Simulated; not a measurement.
# SiAu3: structure types compared, part 2 of 3

2 trial structures of SiAu3 are relaxed, then compared.

DFT PBE, scalar-relativistic, plane waves, PAW. The steps go on from the part before.

## 6. Full relaxation (candidate B)

input.yaml

```yaml
crystal:
  lattice:
    - [5.8362682809, 0.0, 0.0]
    - [-2.9181341404, 5.0543565946, 0.0]
    - [0.0, 0.0, 4.739346]
  atoms:
    - { symbol: Si, position: [0.66666667, 0.33333333, 0.25] }
    - { symbol: Si, position: [0.33333333, 0.66666667, 0.75] }
    - { symbol: Au, position: [0.338366, 0.169183, 0.75] }
    - { symbol: Au, position: [0.830817, 0.169183, 0.75] }
    - { symbol: Au, position: [0.830817, 0.661634, 0.75] }
    - { symbol: Au, position: [0.661634, 0.830817, 0.25] }
    - { symbol: Au, position: [0.169183, 0.830817, 0.25] }
    - { symbol: Au, position: [0.169183, 0.338366, 0.25] }
basis:
  ecutwfc: 420
kpoints:
  mp_grid: { grid: [6, 6, 8] }
hamiltonian:
  xc: pbe
scf:
  occupations: { method: gaussian, width: 0.1 }
output:
  forces: true
  stress: true
  eigenvalues: true
  write_density: true
  write_potential: true
  elf: true
  volumetric_format: npy
relax:
  adjacent_minimum: "off"
  f_tol: 0.01
  max_steps: 80
  cell: { stress_tol: 0.05 }
```

On the command line:

```bash
dft run input.yaml --threads 1 --pin off --max-ram 2560MiB --backend cpu --events-out ev --progress --plain --runs-dir out
```

The log of the run:

```text
Warning: RAYON_NUM_THREADS=1 ignored (pool sized by the plan → 1); use --threads N
Engine: dft, aarch64-unknown-linux-gnu
Pseudopotentials: kind: paw
Pseudopotential: Si, paw, valence charge 4, recommended cutoff 420 eV (normal), Si.paw
Pseudopotential: Au, paw, valence charge 19, recommended cutoff 420 eV (normal), Au.paw
Functional definition: PBE
  parameter kappa = 0.804
  parameter beta = 0.06672455060314922
  exchange = pbe_x(kappa = kappa, mu = beta*pi^2/3)
  correlation = pbe_c(beta = beta)
Crystal: 8 atoms, lattice volume = 139.804 Å³
Basis set: ecut = 420 eV, 2715 PW (Γ), exchange–correlation on 80×80×64 points (8 copies of the dense FFT grid, shifted against one another)
Bands: 74, of which v1, the nominal top of the filled ones, is band 61 counted from 1 (60 counted from 0)
Symmetry: 24 space group operations
Space group: P63/mmc (ITA 194), of the structure as read, at distance tolerance 5.2e-5 Å
k-points: 35 of 288
Non-local potential: Si, projectors of the file, l = 0: 2, l = 1: 2, l = 2: 2
Non-local potential: Au, projectors of the file, l = 0: 3, l = 1: 2, l = 2: 2, l = 3: 1
PAW form: soft (Blöchl's): semilocal exchange-correlation on the pseudo side does not see the compensation charge
PAW one-centre angular grid: Si, 110 points (default); XC on 64 Gauss nodes
PAW one-centre angular grid: Au, 590 points (default); XC on 64 Gauss nodes
Initial density: superposition of atomic densities (neutral atoms: chi_scale 0, normalization atom), corrected by the library's trained network
Initial wavefunctions: pseudopotential atomic-orbital guess
Functional: x = pbe(κ = 0.804, μ = 0.2195149727645171), c = pbe(β = 0.06672455060314922)
SCF iter   1: F=—  HF=-80166.355117 eV  |F-HF|=—  |Δ(HF+E_count)|=         —  Δρ=3.21e-3  dr2=1.05e-2  ethr=1.77e-3  ⟨swp⟩=5.3  Hψ=8889  notcnv=0  defer=51
preconditioner: auto → Kerker (q_TF=auto, 2.667 Å⁻¹)  [metal: Δε(μ)=0.029 eV  Ē_g=8.785 eV  σ=0.100 eV  W_gap=0.16  n_scr=46 (ndim 8)  ℏωp=27.0 eV  f_vac=0.000  D(μ)=3.02/eV (n_scr^D=20)]
SCF iter   2: F=—  HF=-80166.358652 eV  |F-HF|=—  |Δ(HF+E_count)|=   3.53e-3  Δρ=1.71e-3  dr2=2.74e-3  ethr=8.58e-6  ⟨swp⟩=2.1  Hψ=3833  notcnv=0  defer=75
SCF iter   3: F=—  HF=-80166.359077 eV  |F-HF|=—  |Δ(HF+E_count)|=   4.25e-4  Δρ=4.69e-4  dr2=3.12e-4  ethr=2.25e-6  ⟨swp⟩=2.2  Hψ=3234  notcnv=0  defer=75
SCF iter   4: F=—  HF=-80166.359078 eV  |F-HF|=—  |Δ(HF+E_count)|=   4.84e-7  Δρ=9.51e-5  dr2=1.46e-5  ethr=2.55e-7  ⟨swp⟩=2.1  Hψ=3640  notcnv=0  defer=75
SCF iter   5: F=—  HF=-80166.359021 eV  |F-HF|=—  |Δ(HF+E_count)|=   5.70e-5  Δρ=2.11e-5  dr2=8.92e-7  ethr=1.20e-8  ⟨swp⟩=2.0  Hψ=3599  notcnv=0  defer=75
SCF iter   6: F=-80166.359021 eV  HF=-80166.359021 eV  |F-HF|=9.75e-9  |Δ(HF+E_count)|=   1.32e-8  Δρ=5.04e-6  dr2=4.00e-8  ethr=8.20e-11  ⟨swp⟩=13.5  Hψ=18765  notcnv=0
SCF 1 converged in 6 iterations: F = -80166.359021 eV  dr2 = 4.00e-8
relax step   1: F+E_penalty+E_count = -80166.35902068 eV  Δ(F+E_penalty+E_count) = +0.000e0 eV  max|allowed force component| = 8.130e-3 eV/Å  Δτ_max = 0.0000 Å  P = -0.004 GPa  Ω = 139.804 Å³  (6 SCF iters, dr2 threshold 1.00e-7 eV, accepted)
Crystal: 8 atoms, lattice volume = 139.780 Å³
Basis set: ecut = 420 eV, 2703 PW (Γ), exchange–correlation on 80×80×64 points (8 copies of the dense FFT grid, shifted against one another)
Initial density: handed on by an earlier stage of this run
Initial wavefunctions: those handed on with the density
iter 1 solved again at ethr=2.80e-7 eV; its pass at ethr=3.10e-3 eV (dr2=3.42e-4 eV) is discarded
SCF iter   1: F=—  HF=-80166.362499 eV  |F-HF|=—  |Δ(HF+E_count)|=         —  Δρ=6.73e-4  dr2=3.40e-4  ethr=2.80e-7  ⟨swp⟩=2.3  Hψ=12065  notcnv=0
preconditioner: auto → Kerker (q_TF=auto, 2.667 Å⁻¹)  [metal: Δε(μ)=0.029 eV  Ē_g=8.777 eV  σ=0.100 eV  W_gap=0.16  n_scr=46 (ndim 8)  ℏωp=27.0 eV  f_vac=0.000  D(μ)=2.79/eV (n_scr^D=20)]
SCF iter   2: F=—  HF=-80166.362405 eV  |F-HF|=—  |Δ(HF+E_count)|=   9.43e-5  Δρ=4.09e-4  dr2=1.38e-4  ethr=2.79e-7  ⟨swp⟩=1.0  Hψ=2590  notcnv=0
SCF iter   3: F=—  HF=-80166.362390 eV  |F-HF|=—  |Δ(HF+E_count)|=   1.42e-5  Δρ=4.73e-5  dr2=2.61e-6  ethr=1.13e-7  ⟨swp⟩=2.4  Hψ=3862  notcnv=0
SCF iter   4: F=-80166.362390 eV  HF=-80166.362390 eV  |F-HF|=3.74e-8  |Δ(HF+E_count)|=   6.11e-7  Δρ=9.51e-6  dr2=1.03e-7  ethr=5.55e-10  ⟨swp⟩=10.0  Hψ=17828  notcnv=0
SCF 2 converged in 4 iterations: F = -80166.362390 eV  dr2 = 1.03e-7
relax step   2: F+E_penalty+E_count = -80166.36238982 eV  Δ(F+E_penalty+E_count) = -3.369e-3 eV  max|allowed force component| = 3.490e-2 eV/Å  Δτ_max = 0.0008 Å  P = +0.012 GPa  Ω = 139.780 Å³  energy of the carried Pulay correction = +6.267e-6 eV  (4 SCF iters, dr2 threshold 6.77e-7 eV, accepted)
Crystal: 8 atoms, lattice volume = 139.748 Å³
Basis set: ecut = 420 eV, 2765 PW (Γ), exchange–correlation on 80×80×64 points (8 copies of the dense FFT grid, shifted against one another)
iter 1 solved again at ethr=5.92e-6 eV; its pass at ethr=3.10e-3 eV (dr2=7.22e-3 eV) is discarded
SCF iter   1: F=—  HF=-80166.366818 eV  |F-HF|=—  |Δ(HF+E_count)|=         —  Δρ=2.89e-3  dr2=6.99e-3  ethr=5.92e-6  ⟨swp⟩=2.1  Hψ=12581  notcnv=0
preconditioner: auto → Kerker (q_TF=auto, 2.667 Å⁻¹)  [metal: Δε(μ)=0.024 eV  Ē_g=8.787 eV  σ=0.100 eV  W_gap=0.13  n_scr=46 (ndim 8)  ℏωp=27.0 eV  f_vac=0.000  D(μ)=2.98/eV (n_scr^D=20)]
SCF iter   2: F=—  HF=-80166.366113 eV  |F-HF|=—  |Δ(HF+E_count)|=   7.04e-4  Δρ=1.76e-3  dr2=2.81e-3  ethr=5.73e-6  ⟨swp⟩=1.0  Hψ=2590  notcnv=0
SCF iter   3: F=—  HF=-80166.365698 eV  |F-HF|=—  |Δ(HF+E_count)|=   4.15e-4  Δρ=1.97e-4  dr2=5.16e-5  ethr=2.30e-6  ⟨swp⟩=2.4  Hψ=3861  notcnv=0
SCF iter   4: F=—  HF=-80166.365598 eV  |F-HF|=—  |Δ(HF+E_count)|=   1.01e-4  Δρ=2.87e-5  dr2=9.45e-7  ethr=4.23e-8  ⟨swp⟩=2.1  Hψ=3926  notcnv=0
SCF iter   5: F=-80166.365598 eV  HF=-80166.365598 eV  |F-HF|=1.34e-8  |Δ(HF+E_count)|=   9.21e-8  Δρ=8.03e-6  dr2=7.36e-8  ethr=2.69e-10  ⟨swp⟩=9.9  Hψ=17104  notcnv=0
SCF 3 converged in 5 iterations: F = -80166.365598 eV  dr2 = 7.36e-8
relax step   3: F+E_penalty+E_count = -80166.36559773 eV  Δ(F+E_penalty+E_count) = -3.208e-3 eV  max|allowed force component| = 3.454e-2 eV/Å  Δτ_max = 0.0115 Å  P = +0.205 GPa  Ω = 139.748 Å³  energy of the carried Pulay correction = +1.093e-5 eV  (5 SCF iters, dr2 threshold 3.28e-7 eV, accepted)
[... 9 lines left out ...]
relax step   4: F+E_penalty+E_count = -80166.36549577 eV  Δ(F+E_penalty+E_count) = +1.020e-4 eV  max|allowed force component| = 6.615e-3 eV/Å  Δτ_max = 0.0048 Å  P = -0.636 GPa  Ω = 140.605 Å³  energy of the carried Pulay correction = -2.518e-4 eV  (5 SCF iters, dr2 threshold 2.51e-7 eV, accepted)
[... 9 lines left out ...]
relax step   5: F+E_penalty+E_count = -80166.36668893 eV  Δ(F+E_penalty+E_count) = -1.193e-3 eV  max|allowed force component| = 1.692e-2 eV/Å  Δτ_max = 0.0016 Å  P = +0.267 GPa  Ω = 139.547 Å³  energy of the carried Pulay correction = +7.586e-5 eV  (5 SCF iters, dr2 threshold 8.00e-7 eV, accepted)
[... 9 lines left out ...]
relax step   6: F+E_penalty+E_count = -80166.36719088 eV  Δ(F+E_penalty+E_count) = -5.019e-4 eV  max|allowed force component| = 2.610e-4 eV/Å  Δτ_max = 0.0021 Å  P = -0.003 GPa  Ω = 139.883 Å³  energy of the carried Pulay correction = -2.891e-5 eV  (5 SCF iters, dr2 threshold 3.08e-7 eV, accepted)
Basis set: ecut = 420 eV, 2765 PW (Γ), exchange–correlation on 80×80×72 points (8 copies of the dense FFT grid, shifted against one another)
Initial wavefunctions: pseudopotential atomic-orbital guess (no wavefunctions were taken with the density)
iter 1 solved again at ethr=6.81e-8 eV; its pass at ethr=3.10e-3 eV (dr2=8.31e-5 eV) is discarded
SCF iter   1: F=—  HF=-80166.367029 eV  |F-HF|=—  |Δ(HF+E_count)|=         —  Δρ=1.89e-4  dr2=1.47e-6  ethr=6.81e-8  ⟨swp⟩=3.0  Hψ=15149  notcnv=0
preconditioner: auto → Kerker (q_TF=auto, 2.667 Å⁻¹)  [metal: Δε(μ)=0.029 eV  Ē_g=8.775 eV  σ=0.100 eV  W_gap=0.16  n_scr=46 (ndim 8)  ℏωp=27.0 eV  f_vac=0.000  D(μ)=2.70/eV (n_scr^D=20)]
SCF iter   2: F=—  HF=-80166.367142 eV  |F-HF|=—  |Δ(HF+E_count)|=   1.13e-4  Δρ=9.62e-5  dr2=3.80e-7  ethr=1.21e-9  ⟨swp⟩=1.3  Hψ=2600  notcnv=0
SCF iter   3: F=—  HF=-80166.367184 eV  |F-HF|=—  |Δ(HF+E_count)|=   4.20e-5  Δρ=1.40e-6  dr2=1.12e-9  ethr=3.11e-10  ⟨swp⟩=2.1  Hψ=3890  notcnv=0
SCF iter   4: F=—  HF=-80166.367184 eV  |F-HF|=—  |Δ(HF+E_count)|=   1.06e-9  Δρ=4.20e-7  dr2=1.45e-10  ethr=1.00e-12  ⟨swp⟩=7.7  Hψ=13920  notcnv=0
SCF iter   5: F=-80166.367184 eV  HF=-80166.367184 eV  |F-HF|=2.91e-11  |Δ(HF+E_count)|=  7.28e-11  Δρ=7.41e-8  dr2=1.04e-11  ethr=1.00e-12  ⟨swp⟩=5.2  Hψ=10479  notcnv=0
SCF 7 converged in 5 iterations: F = -80166.367184 eV  dr2 = 1.04e-11
relax step   7: F+E_penalty+E_count = -80166.36718415 eV  Δ(F+E_penalty+E_count) = +6.733e-6 eV  max|allowed force component| = 2.924e-4 eV/Å  Δτ_max = 0.0000 Å  P = -0.004 GPa  Ω = 139.883 Å³  stress off target by 8.01e-3 GPa  SCF on the basis re-selected at this cell (its energy is not comparable with the rows above)  (5 SCF iters)
basis re-selected at this cell: Δ(F+E_penalty+E_count) = +6.733e-6 eV, ΔP = -0.001 GPa vs the last step (what re-selecting the basis moved, of the pressure what is left beyond the Pulay correction that the steps carried, after the strain that the cell walked since its last selection, with what the two solves' SCF thresholds leave and, on support functions, any second-order correction that the steps lacked; it is no measure of the basis error at this ecutwfc). The dense FFT grid was sized anew with the basis: this SCF ran on 40×40×36 points, the steps before it on 40×40×32, so part of this shift can come from that change (see relax.cell in the input reference). This SCF's stress stands 8.01e-3 GPa from its target on what of the cell is left free (relax.cell.stress_tol is 5.00e-2 GPa) and its largest allowed force component is 2.92e-4 eV/Å (relax.f_tol is 1.00e-2 eV/Å): within both
SCF converged after 5 iterations
Free energy (F): -80166.367184 eV
Harris-Foulkes:  -80166.367184 eV  (|F-HF|=2.91e-11)
Internal energy: -80166.353672 eV  (E = F + TS)
E sigma→0 (E₀):  -80166.360428 eV
Entropy (-TS):   -0.013512 eV (-1.689 meV/atom)
Fermi energy:    17.209024 eV
--- Per-component energies (eV) ---
  E_band       = -1551.592967
  E_kinetic    = 3702.576064
  E_local      = -12926.932111  (includes V_loc(G=0)·N_el)
  E_nonlocal   = 493.147743
  E_hartree    = 5547.416341
  E_xc         = -1477.525532
  E_vxc        = -1743.646588  (∫ρ·V_xc dr)
  E_paw        = -59263.030778  (= ΣΔE_a)
  E_vpaw       = -2171.579277  (= ΣTr[D̂ρ^β])
  E_aug_tail   = 0.008601  (compensation charges beyond the density's cutoff)
  E_ewald      = -16242.014002
  E_smearing   = -0.013512  (= −TS)
  E_closure    = -0.000000  (closes the sum)
  Σ components = -80166.367184   (vs F -80166.367184, Δ=0.00e0)
--- Forces (eV/Å), atoms counted from 1 ---
  atom   1  Si    -0.00000000     0.00000000     0.00000000
  atom   2  Si     0.00000000     0.00000000     0.00000000
  atom   3  Au    -0.00025320    -0.00014619     0.00000000
  atom   4  Au     0.00025320    -0.00014619     0.00000000
  atom   5  Au     0.00000000     0.00029237     0.00000000
  atom   6  Au     0.00025320     0.00014619     0.00000000
  atom   7  Au    -0.00025320     0.00014619     0.00000000
  atom   8  Au    -0.00000000    -0.00029237     0.00000000
  max |Σ_I F_I| component: 5.80e-18 eV/Å
--- Stress (GPa, compression-positive) ---
       -0.008014       0.000000       0.000000
        0.000000      -0.008014      -0.000000
        0.000000      -0.000000       0.003823
  P = ⅓ Tr σ = -0.0041 GPa (-0.041 kbar)
--- Band table (eV; the first three rows and the last of 35) ---
  k-point 0: bands = ["-88.4083", "-88.4027", "-88.4009", "-88.4009", "-88.3981", "-88.3981", "-39.9473", "-39.9241", "-39.9101", "-39.9021", "-39.9021", "-39.8949", "-39.8949", "-39.8662", "-39.8662", "-39.8458", "-39.8102", "-39.8102", "-39.8074", "-39.7960", "-39.7862", "-39.7862", "-39.7837", "-39.7837", "6.2443", "8.4063", "10.4544", "10.4755", "10.6087", "10.8156", "10.8156", "11.0406", "11.0406", "11.7015", "11.7015", "12.1402", "12.4336", "12.4336", "12.5329", "12.5436", "12.6110", "12.6110", "12.7303", "12.7303", "13.5842", "13.5842", "13.7046", "13.7046", "14.0824", "14.0824", "14.1310", "14.1310", "14.3322", "14.9161", "14.9895", "15.0981", "15.1283", "15.2771", "16.1071", "16.1071", "16.9747", "16.9747", "17.1637", "19.3100", "19.4316", "19.7085", "19.7085", "21.7882", "22.5889", "22.5889", "22.6366", "22.6366", "24.8521", "24.8521"]
  k-point 1: bands = ["-88.4081", "-88.4029", "-88.4007", "-88.4007", "-88.3982", "-88.3982", "-39.9469", "-39.9282", "-39.9060", "-39.9060", "-39.9026", "-39.8971", "-39.8971", "-39.8597", "-39.8597", "-39.8444", "-39.8104", "-39.8104", "-39.8089", "-39.7998", "-39.7862", "-39.7862", "-39.7838", "-39.7838", "6.3512", "8.3647", "10.3881", "10.3923", "10.7629", "10.8087", "10.8087", "11.0727", "11.0727", "11.7507", "11.7507", "11.8187", "12.0255", "12.0255", "12.6056", "12.7820", "12.7820", "12.9248", "13.1067", "13.1067", "13.5722", "13.5722", "13.6419", "13.6419", "13.7046", "14.0667", "14.0667", "14.1896", "14.1896", "14.8450", "15.0308", "15.1270", "15.1359", "15.2720", "15.9660", "15.9660", "16.9045", "16.9045", "18.0146", "18.0760", "19.6825", "19.6825", "20.7812", "21.2415", "21.2415", "21.3239", "24.2513", "24.2513", "24.2721", "24.2721"]
  k-point 2: bands = ["-88.4075", "-88.4035", "-88.4004", "-88.4004", "-88.3985", "-88.3985", "-39.9458", "-39.9336", "-39.9121", "-39.9121", "-39.9028", "-39.9028", "-39.8874", "-39.8465", "-39.8465", "-39.8402", "-39.8130", "-39.8115", "-39.8115", "-39.8109", "-39.7862", "-39.7862", "-39.7841", "-39.7841", "6.6598", "8.2516", "10.1456", "10.1933", "10.8142", "10.8142", "11.1434", "11.1434", "11.1609", "11.5845", "11.6690", "11.6690", "11.8123", "11.8123", "12.8051", "12.8184", "12.9876", "12.9876", "13.2026", "13.5012", "13.5012", "13.5324", "13.5324", "13.6975", "13.6975", "14.0545", "14.0545", "14.3603", "14.3603", "14.5063", "15.1451", "15.1549", "15.2575", "15.4314", "15.5526", "15.5526", "16.6631", "16.6631", "17.0350", "19.4147", "19.5811", "19.5811", "20.2705", "20.2705", "20.5818", "22.2117", "24.0090", "24.0090", "25.8968", "25.8968"]
  k-point 34: bands = ["-88.4030", "-88.4030", "-88.4020", "-88.4020", "-88.3995", "-88.3995", "-39.9021", "-39.9021", "-39.8984", "-39.8984", "-39.8879", "-39.8879", "-39.8583", "-39.8583", "-39.8519", "-39.8519", "-39.8310", "-39.8310", "-39.8224", "-39.8224", "-39.8104", "-39.8104", "-39.7972", "-39.7972", "8.5546", "8.5546", "10.0453", "10.0453", "10.8100", "10.8100", "11.4075", "11.4075", "11.7063", "11.7063", "11.7287", "11.7287", "11.7554", "11.7554", "11.9396", "11.9396", "12.4336", "12.4336", "12.9893", "12.9893", "13.0854", "13.0854", "13.2867", "13.2867", "13.5091", "13.5091", "14.0768", "14.0768", "14.1072", "14.1072", "14.4791", "14.4791", "14.7354", "14.7354", "14.8098", "14.8098", "18.4424", "18.4424", "18.6091", "18.6091", "20.2268", "20.2268", "22.6707", "22.6707", "23.5798", "23.5798", "24.3002", "24.3002", "25.1790", "25.1790"]
--- Relaxed structure (6 steps of the walk, 6 accepted, 1 SCFs on fresh bases) ---
  F+E_penalty+E_count = -80166.36718415 eV   max|allowed force component| = 2.924e-4 eV/Å   (the final SCF, on the basis selected at the relaxed cell)
  cell:  # Å, volume = 139.8825 Å³
    - [5.7741641588178965, -2.8560621743914375e-11, -6.1822556064025484e-30]
    - [-2.8870820793842147, 5.000572847172183, 1.0811136641344884e-18]
    - [-6.096741836001819e-33, 1.0137337213485364e-18, 4.8445631082803855]
  atoms:
    - { symbol: Si, position: [0.6666666666666665, 0.3333333333333333, 0.24999999999999997] }
    - { symbol: Si, position: [0.3333333333333333, 0.6666666666666666, 0.7499999999999999] }
    - { symbol: Au, position: [0.3371015716323675, 0.16855078581618374, 0.7499999999999999] }
    - { symbol: Au, position: [0.8314492141838163, 0.16855078581618374, 0.7499999999999999] }
    - { symbol: Au, position: [0.8314492141838161, 0.6628984283676326, 0.7499999999999999] }
    - { symbol: Au, position: [0.6628984283676326, 0.8314492141838162, 0.24999999999999997] }
    - { symbol: Au, position: [0.16855078581618368, 0.8314492141838162, 0.24999999999999997] }
    - { symbol: Au, position: [0.1685507858161837, 0.3371015716323674, 0.24999999999999997] }
```

It took 2.2 min on 1 thread of Arm Neoverse V2, shared host; peak memory 0.56 GiB.

Relaxation path:

```
step  energy from step 1 (eV/cell)  largest force component (eV/Å)  pressure (GPa)  volume (Å³)
   1                        0.0000                          0.0081            0.00       139.80
   2                       -0.0034                          0.0349            0.01       139.78
   3                       -0.0066                          0.0345            0.20       139.75
   4                       -0.0065                          0.0066           -0.64       140.61
   5                       -0.0077                          0.0169            0.27       139.55
   6                       -0.0082                          0.0003            0.00       139.88
   7                       -0.0082                          0.0003            0.00       139.88
```

Step 1 is the start. Step 7 repeats the geometry before it on a plane-wave basis chosen anew for that cell, so its energy need not be comparable with the rows above.

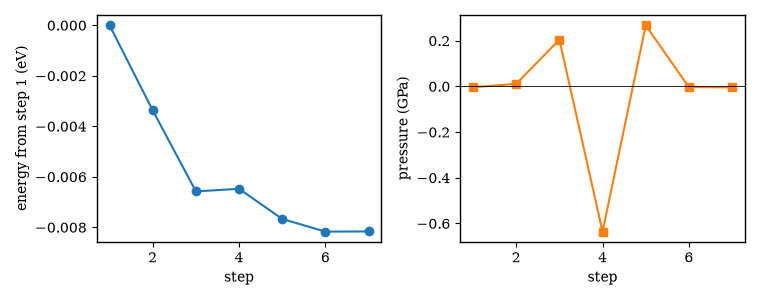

Energy and pressure along the relaxation.

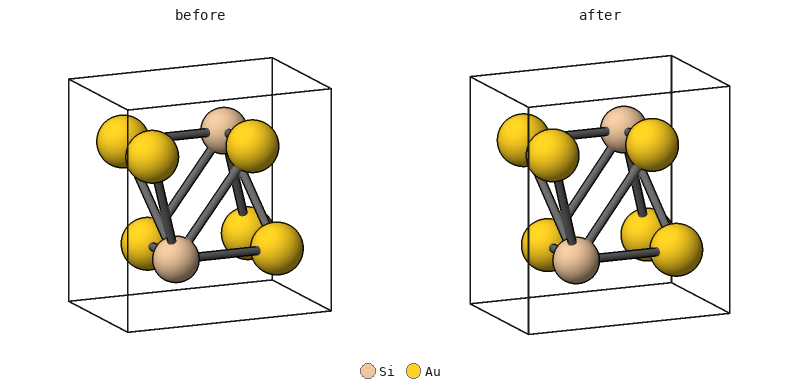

The structure before (left) and after (right) the relaxation, drawn at the same scale.

|  | before | after | change |
| --- | --- | --- | --- |
| a (Å) | 5.836 | 5.774 | -1.1 % |
| b (Å) | 5.836 | 5.774 | -1.1 % |
| c (Å) | 4.739 | 4.845 | +2.2 % |
| volume (Å³/atom) | 17.48 | 17.49 | +0.1 % |
| shortest distance (Å) | 2.874 | 2.854 | -0.7 % |
| space group (0.01 Å) | P6_3/mmc | P6_3/mmc | same |

The run keeps the 24 symmetry operations of the start, so it could not have lowered the symmetry.

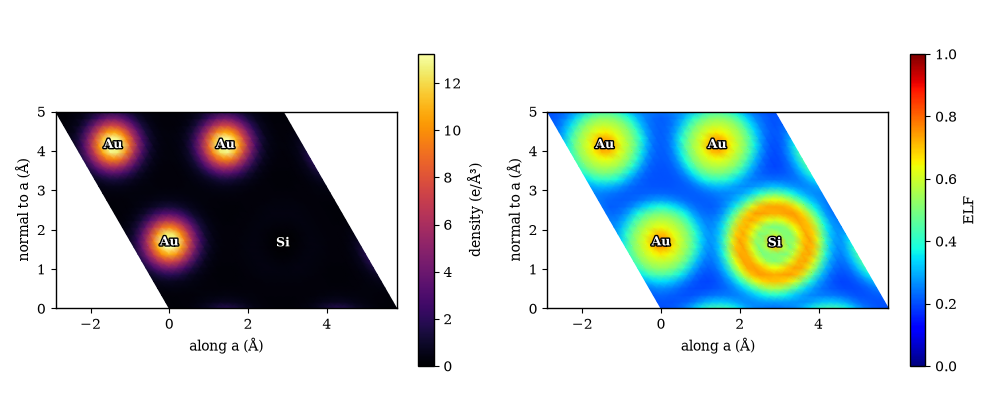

Density (left) and ELF (right) in a lattice plane of the grid's cell (edges 5.77 and 5.77 Å, at 0.250 of the third edge), which holds Si and Au. Only atoms in the plane are labelled; the density scale stops at 13.23 e/Å³. Both are smooth fields of the valence electrons: close to the nuclei they are not physical.

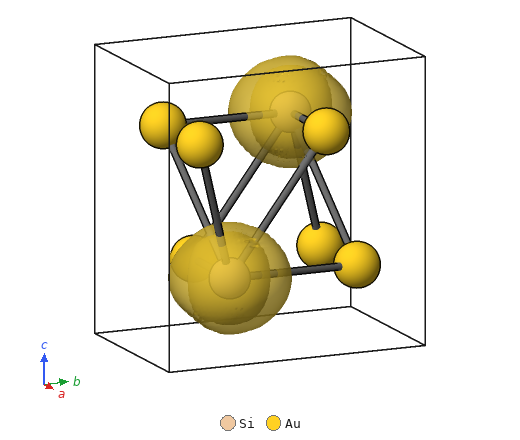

Surface of ELF = 0.68, drawn in one cell.

Maxima of ELF outside the ion cores: 0.74 in the shell around Si, 0.9 Å from Si.

[end of part 2 of 3]
